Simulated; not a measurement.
# CH₇BGaN: molecular dynamics

CH₇BGaN, SMILES [CH3][GaH][BH]N, computed with RKS revPBE-d3bj/def2-SVP.

The geometry comes from this level: PBE0-D4/def2-TZVP. Figures and captions count atoms from 1; the log counts them from 0 in places.

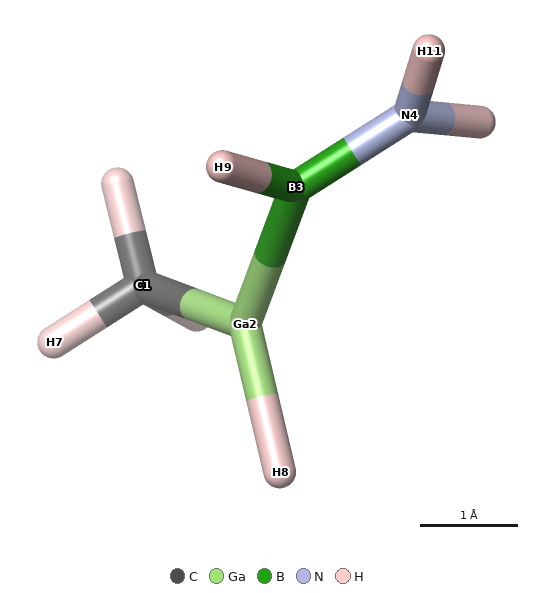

Fig. 1: The input geometry (stick view, seen at a tilt; atoms are numbered from 1 in the order of the input). Sticks mark near contacts.

### Input file
```yaml
crystal:
  periodic: [false, false, false]
  atoms:
    - {symbol: C, position_ang: [-1.674793, 0.965478, -0.973096]}
    - {symbol: Ga, position_ang: [-0.833903, -0.451480, 0.126416]}
    - {symbol: B, position_ang: [1.050437, -0.293612, 1.022375]}
    - {symbol: N, position_ang: [2.254581, -0.703572, 0.462683]}
    - {symbol: H, position_ang: [-1.930078, 0.562367, -1.958103]}
    - {symbol: H, position_ang: [-1.041468, 1.842671, -1.109696]}
    - {symbol: H, position_ang: [-2.615917, 1.281778, -0.513251]}
    - {symbol: H, position_ang: [-1.760908, -1.721798, 0.346938]}
    - {symbol: H, position_ang: [1.132812, 0.196026, 2.120711]}
    - {symbol: H, position_ang: [2.347391, -1.131091, -0.442815]}
    - {symbol: H, position_ang: [3.137246, -0.603763, 0.938439]}
basis:
  gaussian: {orbitals: def2-SVP}
hamiltonian: {xc: {name: revPBE}, dispersion: d3bj}
md: {timestep: 0.5 fs, n_steps: 30, ensemble: nvt_nose_hoover, temperature: 500, initial_velocities: maxwell_boltzmann, seed: 341}
```

Run on 4 threads of Arm Neoverse V2, 23 GiB of memory available, shared host.

Launched with:
```bash
dft run in.yaml --threads 4 --pin off --events-out ev --progress --plain --max-ram 10444MiB
```

### What the program printed
```
Functional definition: revPBE
  name "revPBE"
  cite "Zhang & Yang, Phys. Rev. Lett. 80, 890 (1998) doi:10.1103/PhysRevLett.80.890"
  cite "Perdew, Burke & Ernzerhof, Phys. Rev. Lett. 77, 3865 (1996) doi:10.1103/PhysRevLett.77.3865"
  parameter kappa = 1.245
  parameter beta = 0.06672455060314922
  exchange = pbe_x(kappa = kappa, mu = beta*pi^2/3)
  correlation = pbe_c(beta = beta)
1245 factors; their error is unknown
mean field evaluation 1: about -55667.7246 eV, gradient 8.1e1 eV
mean field evaluation 2: about -55634.4158 eV, gradient 1.3e2 eV
mean field evaluation 4: about -55681.6840 eV, gradient 1.2e1 eV
mean field evaluation 8: about -55682.0001 eV, gradient 2.2e-1 eV
mean field evaluation 16: about -55681.9497 eV, gradient 1.4e-4 eV
mean field -55681.94973812 eV, -2046.2739102949 hartree, gradient 3.4e-5 eV, S^2 0.000000; 0 other end points of the search recorded, 0 dependent functions left out
the calculation of the forces begins
reference -55681.94979113 eV, -2046.2739122429 hartree; 28, 28 occupied and 81, 81 virtual orbitals, 1245 factors
md step     0: t =     0.00 fs  T =   500.0 K  F+E_penalty+E_count = -55682.37342317 eV  E_kin = 0.581670 eV  conserved = -55681.79175317 eV  (27 SCF iters)
these checks for a lower state are left out or cut short: starts, cluster_reference, orbital_swaps, neighbouring_geometries, increment
1245 factors; their error is unknown
mean field -55681.94056339 eV, -2046.2735731297 hartree, gradient 2.4e-5 eV, S^2 0.000000; 0 other end points of the search recorded, 0 dependent functions left out
the calculation of the forces begins
reference -55681.94061631 eV, -2046.2735750743 hartree; 28, 28 occupied and 81, 81 virtual orbitals, 1245 factors
md step     1: t =     0.50 fs  T =   492.3 K  F+E_penalty+E_count = -55682.36414908 eV  E_kin = 0.572755 eV  conserved = -55681.79139408 eV  (29 SCF iters, 3 dispersion substeps)
[... from here on the SCF iterations and repeated set-up lines of each step are left out, up to the last step ...]
md step     2: t =     1.00 fs  T =   472.1 K  F+E_penalty+E_count = -55682.33989413 eV  E_kin = 0.549218 eV  conserved = -55681.79067627 eV  (29 SCF iters, 3 dispersion substeps)
md step     3: t =     1.50 fs  T =   448.4 K  F+E_penalty+E_count = -55682.31167888 eV  E_kin = 0.521628 eV  conserved = -55681.79005404 eV  (30 SCF iters, 3 dispersion substeps)
md step     4: t =     2.00 fs  T =   429.0 K  F+E_penalty+E_count = -55682.28896187 eV  E_kin = 0.499032 eV  conserved = -55681.78993741 eV  (30 SCF iters, 3 dispersion substeps)
md step     5: t =     2.50 fs  T =   415.5 K  F+E_penalty+E_count = -55682.27364553 eV  E_kin = 0.483331 eV  conserved = -55681.79032924 eV  (30 SCF iters, 3 dispersion substeps)
md step     6: t =     3.00 fs  T =   403.3 K  F+E_penalty+E_count = -55682.25998736 eV  E_kin = 0.469173 eV  conserved = -55681.79084104 eV  (30 SCF iters, 3 dispersion substeps)
md step     7: t =     3.50 fs  T =   386.1 K  F+E_penalty+E_count = -55682.24017669 eV  E_kin = 0.449145 eV  conserved = -55681.79107448 eV  (29 SCF iters, 3 dispersion substeps)
md step     8: t =     4.00 fs  T =   360.6 K  F+E_penalty+E_count = -55682.21030262 eV  E_kin = 0.419456 eV  conserved = -55681.79090897 eV  (29 SCF iters, 3 dispersion substeps)
md step     9: t =     4.50 fs  T =   328.4 K  F+E_penalty+E_count = -55682.17241898 eV  E_kin = 0.382020 eV  conserved = -55681.79048479 eV  (30 SCF iters, 3 dispersion substeps)
md step    10: t =     5.00 fs  T =   294.6 K  F+E_penalty+E_count = -55682.13267883 eV  E_kin = 0.342765 eV  conserved = -55681.79002779 eV  (31 SCF iters, 3 dispersion substeps)
md step    11: t =     5.50 fs  T =   265.1 K  F+E_penalty+E_count = -55682.09798503 eV  E_kin = 0.308420 eV  conserved = -55681.78971015 eV  (31 SCF iters, 3 dispersion substeps)
md step    12: t =     6.00 fs  T =   244.0 K  F+E_penalty+E_count = -55682.07327871 eV  E_kin = 0.283853 eV  conserved = -55681.78960720 eV  (30 SCF iters, 3 dispersion substeps)
md step    13: t =     6.50 fs  T =   232.8 K  F+E_penalty+E_count = -55682.06026977 eV  E_kin = 0.270781 eV  conserved = -55681.78971017 eV  (30 SCF iters, 3 dispersion substeps)
md step    14: t =     7.00 fs  T =   230.2 K  F+E_penalty+E_count = -55682.05748869 eV  E_kin = 0.267800 eV  conserved = -55681.78995672 eV  (31 SCF iters, 3 dispersion substeps)
md step    15: t =     7.50 fs  T =   233.2 K  F+E_penalty+E_count = -55682.06118228 eV  E_kin = 0.271233 eV  conserved = -55681.79027135 eV  (31 SCF iters, 3 dispersion substeps)
md step    16: t =     8.00 fs  T =   237.5 K  F+E_penalty+E_count = -55682.06651124 eV  E_kin = 0.276311 eV  conserved = -55681.79058459 eV  (31 SCF iters, 3 dispersion substeps)
md step    17: t =     8.50 fs  T =   239.2 K  F+E_penalty+E_count = -55682.06870271 eV  E_kin = 0.278321 eV  conserved = -55681.79083602 eV  (31 SCF iters, 3 dispersion substeps)
md step    18: t =     9.00 fs  T =   235.2 K  F+E_penalty+E_count = -55682.06409710 eV  E_kin = 0.273674 eV  conserved = -55681.79095428 eV  (28 SCF iters, 3 dispersion substeps)
md step    19: t =     9.50 fs  T =   224.4 K  F+E_penalty+E_count = -55682.05132491 eV  E_kin = 0.261091 eV  conserved = -55681.79084737 eV  (30 SCF iters, 3 dispersion substeps)
md step    20: t =    10.00 fs  T =   208.8 K  F+E_penalty+E_count = -55682.03267051 eV  E_kin = 0.242915 eV  conserved = -55681.79045268 eV  (29 SCF iters, 3 dispersion substeps)
md step    21: t =    10.50 fs  T =   194.0 K  F+E_penalty+E_count = -55682.01476593 eV  E_kin = 0.225682 eV  conserved = -55681.78986635 eV  (29 SCF iters, 3 dispersion substeps)
md step    22: t =    11.00 fs  T =   187.6 K  F+E_penalty+E_count = -55682.00681859 eV  E_kin = 0.218277 eV  conserved = -55681.78941180 eV  (30 SCF iters, 3 dispersion substeps)
md step    23: t =    11.50 fs  T =   195.3 K  F+E_penalty+E_count = -55682.01564663 eV  E_kin = 0.227156 eV  conserved = -55681.78945534 eV  (30 SCF iters, 3 dispersion substeps)
md step    24: t =    12.00 fs  T =   216.1 K  F+E_penalty+E_count = -55682.04035197 eV  E_kin = 0.251365 eV  conserved = -55681.79006020 eV  (30 SCF iters, 3 dispersion substeps)
md step    25: t =    12.50 fs  T =   242.3 K  F+E_penalty+E_count = -55682.07153082 eV  E_kin = 0.281861 eV  conserved = -55681.79087235 eV  (31 SCF iters, 3 dispersion substeps)
md step    26: t =    13.00 fs  T =   263.4 K  F+E_penalty+E_count = -55682.09648710 eV  E_kin = 0.306419 eV  conserved = -55681.79142138 eV  (31 SCF iters, 3 dispersion substeps)
md step    27: t =    13.50 fs  T =   271.9 K  F+E_penalty+E_count = -55682.10626928 eV  E_kin = 0.316318 eV  conserved = -55681.79147054 eV  (31 SCF iters, 3 dispersion substeps)
md step    28: t =    14.00 fs  T =   266.5 K  F+E_penalty+E_count = -55682.09946427 eV  E_kin = 0.310071 eV  conserved = -55681.79108770 eV  (31 SCF iters, 3 dispersion substeps)
md step    29: t =    14.50 fs  T =   251.7 K  F+E_penalty+E_count = -55682.08145332 eV  E_kin = 0.292824 eV  conserved = -55681.79049866 eV  (31 SCF iters, 3 dispersion substeps)
these checks for a lower state are left out or cut short: starts, cluster_reference, orbital_swaps, neighbouring_geometries, increment
1245 factors; their error is unknown
mean field -55681.63811055 eV, -2046.2624581928 hartree, gradient 1.0e-5 eV, S^2 0.000000; 0 other end points of the search recorded, 0 dependent functions left out
the calculation of the forces begins
reference -55681.63816333 eV, -2046.2624601326 hartree; 28, 28 occupied and 81, 81 virtual orbitals, 1245 factors
1245 factors; their error is unknown
mean field evaluation 256: about -55681.6894 eV, gradient 8.4e-1 eV
mean field -55681.63811055 eV, -2046.2624581928 hartree, gradient 1.2e-5 eV, S^2 0.000000; 1 other end points of the search recorded, 0 dependent functions left out
the calculation of the forces begins
reference -55681.63816333 eV, -2046.2624601326 hartree; 28, 28 occupied and 81, 81 virtual orbitals, 1245 factors
md step    30: t =    15.00 fs  T =   234.8 K  F+E_penalty+E_count = -55682.06108437 eV  E_kin = 0.273193 eV  conserved = -55681.78993229 eV  (28 SCF iters, 3 dispersion substeps)
```

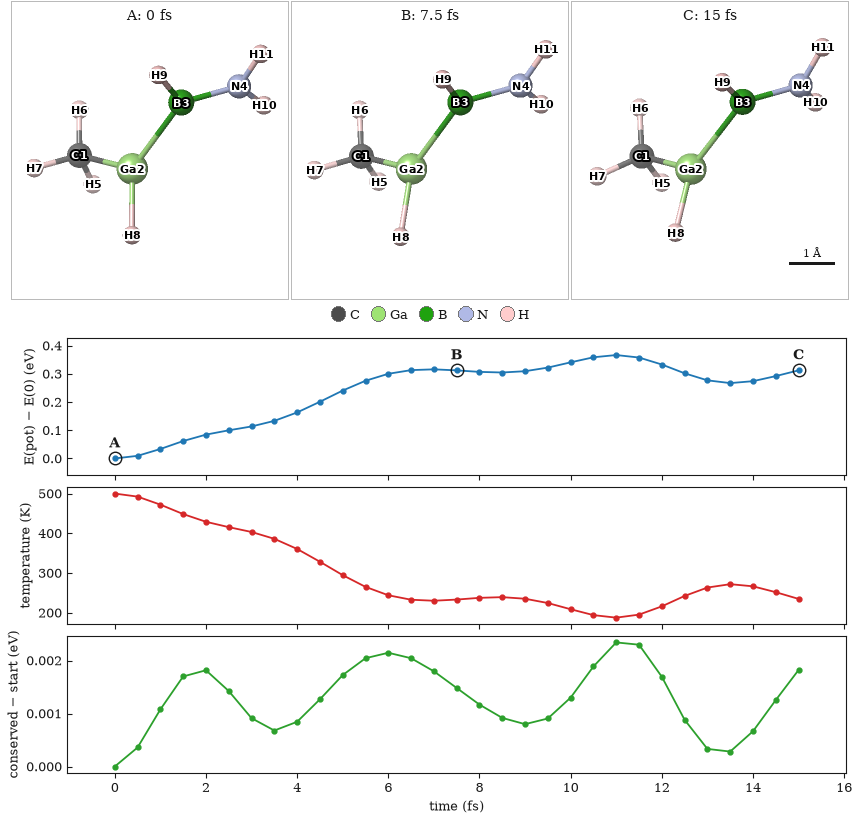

Fig. 2: Frames of the molecular dynamics (ball-and-stick, seen at a tilt) above the curves, on which the letters mark them. The trajectory kept here has 31 frames over 15 fs. The temperature starts at 500 K, ranges from 188 to 500 K and averages 231 K over the second half. The potential energy ends 0.312 eV above its first value. The conserved quantity stays within 0.0023 eV. After an unweighted best fit of the last frame on the first, the root-mean-square displacement is 0.21 Å, and H8 has moved furthest (0.40 Å).

```
Total energy: -55682.06113715 eV, -2046.2780041336 hartree
Atom 0 at    -1.636474     0.908499    -0.975115 Å, force    -0.244548     1.116273    -1.879385 eV/Å
Atom 1 at    -0.855345    -0.439129     0.122268 Å, force     1.030533    -0.656710     1.372215 eV/Å
Atom 2 at     1.095936    -0.328280     1.095208 Å, force    -0.321815    -0.686229    -0.348451 eV/Å
Atom 3 at     2.299884    -0.699552     0.439622 Å, force    -0.104499     0.552636    -1.218028 eV/Å
Atom 4 at    -1.747725     0.479569    -2.041444 Å, force     0.162977     0.532395     0.961318 eV/Å
Atom 5 at    -0.999293     1.845233    -1.022374 Å, force    -0.697227    -0.491203    -0.129776 eV/Å
Atom 6 at    -2.683942     1.114791    -0.641027 Å, force     0.329719     0.158193    -0.056121 eV/Å
Atom 7 at    -1.995159    -1.475876     0.464517 Å, force    -0.068397    -0.500938     0.127696 eV/Å
Atom 8 at     1.109882    -0.055016     2.294243 Å, force     0.187417     0.191421    -0.161497 eV/Å
Atom 9 at     2.236150    -0.887012    -0.607899 Å, force     0.570987     0.260727     1.666882 eV/Å
Atom 10 at     3.258203    -0.454944     0.786539 Å, force    -0.845147    -0.476565    -0.334854 eV/Å
Dipole moment:     0.544650     0.088627    -0.285515 e Å
```

### Trajectory as extended XYZ (Å, eV, eV/Å), 9 of the 31 frames kept, from step=0 to step=30
```
11
Properties=species:S:1:pos:R:3:forces:R:3 step=0 time_fs=0.0 energy=-55682.37342 temperature=500.0
C    -1.6748    0.9655   -0.9731    0.1299  -0.1789   0.1544
Ga   -0.8339   -0.4515    0.1264    0.1912  -0.0787   0.1169
B     1.0504   -0.2936    1.0224   -0.4633   0.0032  -0.1031
N     2.2546   -0.7036    0.4627   -0.1292   0.0377   0.0312
H    -1.9301    0.5624   -1.9581   -0.1419  -0.2101  -0.5102
H    -1.0415    1.8427   -1.1097    0.3388   0.4698  -0.0726
H    -2.6159    1.2818   -0.5133   -0.4955   0.1614   0.2342
H    -1.7609   -1.7218    0.3469   -0.1478  -0.1675   0.0202
H     1.1328    0.1960    2.1207    0.0015   0.2061   0.4466
H     2.3474   -1.1311   -0.4428    0.0906  -0.2995  -0.6221
H     3.1372   -0.6038    0.9384    0.6256   0.0564   0.3045
11
Properties=species:S:1:pos:R:3:forces:R:3 step=4 time_fs=2.0 energy=-55682.28896 temperature=429.0
C    -1.6683    0.9466   -0.9636    0.3692   0.5433  -1.2745
Ga   -0.8370   -0.4483    0.1243    0.1046  -0.4738   0.4215
B     1.0448   -0.2915    1.0286    0.4475  -0.1177   0.5711
N     2.2656   -0.7068    0.4619   -0.5831   0.8999   1.6031
H    -1.8919    0.5354   -2.0020    0.0398   0.3006   0.7297
H    -1.0272    1.8582   -1.0948   -0.1958  -0.3456   0.0120
H    -2.6140    1.2778   -0.5183   -0.4882   0.0387   0.1027
H    -1.8287   -1.6931    0.3635    0.0885  -0.0044   0.0011
H     1.1485    0.1434    2.1913   -0.1419   0.0151  -0.3755
H     2.3401   -1.0842   -0.4315    0.0608  -0.9673  -2.3441
H     3.1903   -0.5830    0.8545    0.2985   0.1112   0.5528
11
Properties=species:S:1:pos:R:3:forces:R:3 step=8 time_fs=4.0 energy=-55682.21030 temperature=360.6
C    -1.6609    0.9294   -0.9579   -0.0220   1.3021  -1.6166
Ga   -0.8401   -0.4454    0.1223    0.0237  -0.8369   0.7411
B     1.0406   -0.2898    1.0369    1.0767  -0.3141   0.9485
N     2.2753   -0.7079    0.4645    0.1976   0.2200  -0.5181
H    -1.8529    0.5188   -2.0207    0.0077   0.4564   1.1192
H    -1.0193    1.8620   -1.0796   -0.4201  -0.7028   0.0366
H    -2.6291    1.2748   -0.5200    0.0604  -0.2335  -0.2150
H    -1.8932   -1.6646    0.3802    0.3144   0.1262  -0.0238
H     1.1589    0.0918    2.2486   -0.2336  -0.0270  -0.8977
H     2.3344   -1.0682   -0.4948   -0.1663   0.0470   0.0667
H     3.2520   -0.5587    0.7903   -0.8384  -0.0373   0.3591
11
Properties=species:S:1:pos:R:3:forces:R:3 step=11 time_fs=5.5 energy=-55682.09799 temperature=265.1
C    -1.6553    0.9192   -0.9570   -0.4288   1.5749  -1.2027
Ga   -0.8424   -0.4435    0.1211    0.0140  -1.0236   0.9640
B     1.0398   -0.2893    1.0452    1.3574  -0.5306   0.8674
N     2.2828   -0.7083    0.4659    0.3009  -0.1176  -1.9810
H    -1.8234    0.5172   -2.0079   -0.1222   0.2937   0.7059
H    -1.0232    1.8483   -1.0674   -0.2672  -0.4841   0.0073
H    -2.6403    1.2674   -0.5259    0.3874  -0.3794  -0.3579
H    -1.9342   -1.6405    0.3921    0.4314   0.1615  -0.0352
H     1.1610    0.0526    2.2704   -0.2426   0.0463  -0.9431
H     2.3266   -1.0580   -0.5476   -0.2057   0.5836   1.6294
H     3.2805   -0.5410    0.7519   -1.2246  -0.1245   0.3460
11
Properties=species:S:1:pos:R:3:forces:R:3 step=15 time_fs=7.5 energy=-55682.06118 temperature=233.2
C    -1.6490    0.9098   -0.9588   -0.7333   1.4467  -0.1101
Ga   -0.8455   -0.4415    0.1200    0.1017  -1.1294   1.2001
B     1.0431   -0.2903    1.0587    1.5069  -0.8808   0.2682
N     2.2932   -0.7089    0.4632   -0.6660  -0.0076  -2.1983
H    -1.7889    0.5233   -1.9718   -0.3317  -0.1993  -0.5618
H    -1.0356    1.8167   -1.0511    0.2421   0.3022  -0.0651
H    -2.6427    1.2450   -0.5453    0.3446  -0.3587  -0.2925
H    -1.9743   -1.6030    0.4069    0.4863   0.1137  -0.0308
H     1.1560    0.0025    2.2694   -0.1826   0.2400  -0.5202
H     2.3098   -1.0257   -0.5648   -0.1280   0.5430   1.7268
H     3.2800   -0.5213    0.7131   -0.6401  -0.0698   0.5837
11
Properties=species:S:1:pos:R:3:forces:R:3 step=19 time_fs=9.5 energy=-55682.05133 temperature=224.4
C    -1.6450    0.9050   -0.9611   -0.4668   1.0333   0.2698
Ga   -0.8485   -0.4401    0.1196    0.3100  -1.0968   1.3449
B     1.0517   -0.2945    1.0731    1.3957  -1.2115  -0.7243
N     2.3017   -0.7094    0.4548   -2.0550   0.5887  -0.2032
H    -1.7665    0.5223   -1.9556   -0.3593  -0.4748  -1.2942
H    -1.0393    1.7960   -1.0372    0.5545   0.8673  -0.1177
H    -2.6336    1.2096   -0.5752   -0.2294  -0.1069   0.0016
H    -1.9962   -1.5615    0.4205    0.4182  -0.0281   0.0005
H     1.1442   -0.0382    2.2499   -0.0681   0.4679   0.3149
H     2.2880   -0.9746   -0.5229   -0.0452  -0.1481  -0.4715
H     3.2570   -0.5037    0.6970    0.5454   0.1089   0.8794
11
Properties=species:S:1:pos:R:3:forces:R:3 step=22 time_fs=11.0 energy=-55682.00682 temperature=187.6
C    -1.6430    0.9037   -0.9624    0.0504   0.8668  -0.5567
Ga   -0.8506   -0.4394    0.1197    0.5262  -1.0106   1.3975
B     1.0614   -0.3004    1.0825    1.1338  -1.3262  -1.3190
N     2.3047   -0.7089    0.4479   -2.1491   1.1120   1.8324
H    -1.7585    0.5107   -1.9733   -0.1993  -0.2190  -0.6988
H    -1.0293    1.8004   -1.0296    0.3036   0.6295  -0.1251
H    -2.6312    1.1797   -0.5983   -0.6611   0.1058   0.2012
H    -2.0020   -1.5308    0.4308    0.2979  -0.1754   0.0388
H     1.1333   -0.0577    2.2411    0.0176   0.5647   0.8214
H     2.2703   -0.9383   -0.4983    0.0038  -0.6224  -2.3897
H     3.2499   -0.4885    0.7059    0.6763   0.0748   0.7981
11
Properties=species:S:1:pos:R:3:forces:R:3 step=26 time_fs=13.0 energy=-55682.09649 temperature=263.4
C    -1.6401    0.9045   -0.9661    0.3070   1.0141  -1.7449
Ga   -0.8532   -0.4391    0.1206    0.8259  -0.8440   1.4101
B     1.0778   -0.3123    1.0909    0.5296  -1.1493  -1.2204
N     2.3038   -0.7055    0.4426   -1.0596   0.9754   0.9080
H    -1.7538    0.4898   -2.0159    0.0448   0.3076   0.5157
H    -1.0081    1.8245   -1.0236   -0.3487  -0.1212  -0.1222
H    -2.6491    1.1436   -0.6227   -0.4978   0.2043   0.1757
H    -2.0004   -1.4963    0.4459    0.0927  -0.3764   0.0945
H     1.1197   -0.0651    2.2558    0.1020   0.4738   0.6761
H     2.2478   -0.9083   -0.5372    0.2829  -0.2271  -0.8914
H     3.2586   -0.4670    0.7423   -0.2789  -0.2572   0.1988
11
Properties=species:S:1:pos:R:3:forces:R:3 step=30 time_fs=15.0 energy=-55682.06108 temperature=234.8
C    -1.6365    0.9085   -0.9751   -0.2445   1.1163  -1.8794
Ga   -0.8553   -0.4391    0.1223    1.0305  -0.6567   1.3722
B     1.0959   -0.3283    1.0952   -0.3218  -0.6862  -0.3485
N     2.2999   -0.6996    0.4396   -0.1045   0.5526  -1.2180
H    -1.7477    0.4796   -2.0414    0.1630   0.5324   0.9613
H    -0.9993    1.8452   -1.0224   -0.6972  -0.4912  -0.1298
H    -2.6839    1.1148   -0.6410    0.3297   0.1582  -0.0561
H    -1.9952   -1.4759    0.4645   -0.0684  -0.5009   0.1277
H     1.1099   -0.0550    2.2942    0.1874   0.1914  -0.1615
H     2.2361   -0.8870   -0.6079    0.5710   0.2607   1.6669
H     3.2582   -0.4549    0.7865   -0.8451  -0.4766  -0.3349
```

### Summary

- outcome: finished
- mean temperature over the second half: 231 K
- trajectory: 30 steps, 15 fs
- ensemble: nvt_nose_hoover
- temperature in the input: 500 K
- time step: 0.5 fs
- potential energy (last step): −55682.0611 eV
- mean-field energy (last step): −55681.6382 eV
- dispersion energy (last step): −0.4230 eV
- SCF solution under orbital rotations (last step): stable
- largest force (length of the vector) (last step): 2.200 eV/Å
- dipole moment (last step): 2.98 D
- wall time: 25 s (CPU time 92 s)
- peak memory: 0.43 GiB

### Remarks

So short a trajectory is not equilibrated. The temperature stays far from the 500 K of the thermostat over the second half: the run isn't equilibrated.
